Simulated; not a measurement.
# Heat capacity of AlP from its phonons

AlP, cubic, space group F4̄3m (No. 216); a = 5.427 Å. The phonons behind the curve were computed with LDA by linear response on a 4 × 4 × 4 mesh of wavevectors (a plane-wave cutoff of 490 eV and 8 × 8 × 8 k-points).

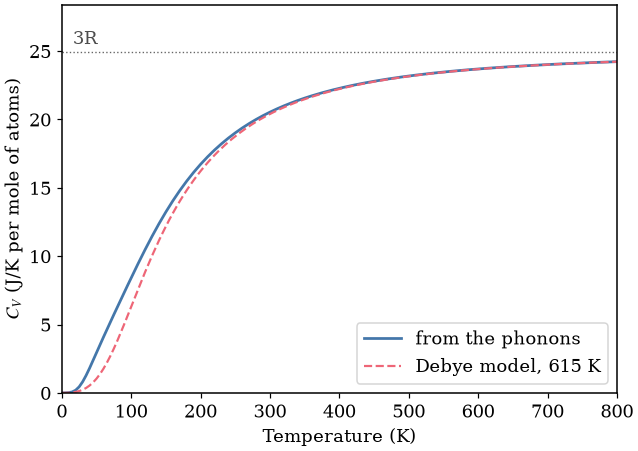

At 300 K the heat capacity is 20.5 J/K per mole of atoms, 82 % of the classical 3R = 24.9. Half of 3R is reached at 141 K and 90 % at 415 K. The highest phonon frequency is 494 cm⁻¹, which corresponds to 711 K: far below that temperature the stiffest modes are hardly excited. The dashed line is a Debye model with 615 K, taken from the second moment of the spectrum. It departs most near 75 K, where it is 2.5 J/K lower than the sum over the computed modes. All of this is harmonic, at constant volume.

Run time: 2 min on 2 threads of Arm Neoverse N1, shared host (DFPT phonons, LDA, AlP, 2 atoms, k-mesh 8×8×8, cutoff 489.8 eV, q-mesh 4×4×4).
